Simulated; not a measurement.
# Counting the atoms in a cell of Ge

Ge, tetragonal, space group P4₃2₁2 (No. 96), a = 5.921 Å and c = 6.998 Å. Cell and atoms were relaxed with PBEsol.

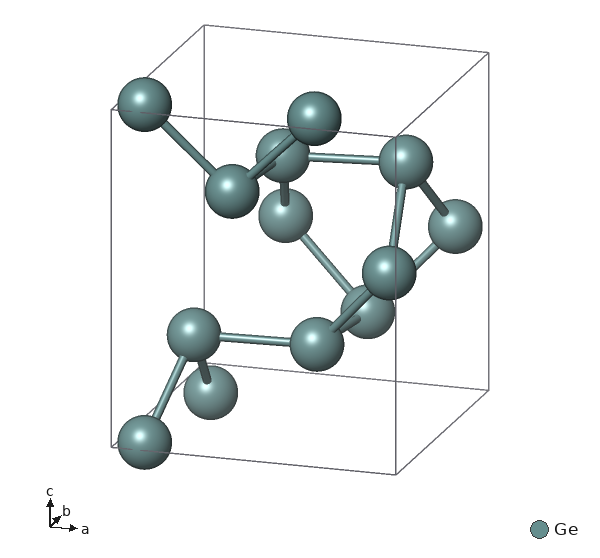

An atom on a face belongs half to this cell, one on an edge a quarter and one at a corner an eighth, since the neighbouring cells share it. That gives:

| element | place | drawn | share of each | atoms |
| --- | --- | --- | --- | --- |
| Ge | on a face | 2 | 1/2 | 1 |
| Ge | inside | 11 | 1 | 11 |

So the cell holds 12 Ge.

Its volume is 245.38 Å³ and the atoms in it weigh 871.56 u, so the density is 871.56 × 1.6605 / 245.38 = 5.90 g/cm³.

This is not the usual form of Ge, which has the space group Fd3̄m.

The run (cell relaxation, PBEsol, Ge, 12 atoms, k-mesh 4×4×4, cutoff 420 eV) took 70 s on 4 threads of Arm Neoverse V1, shared host.
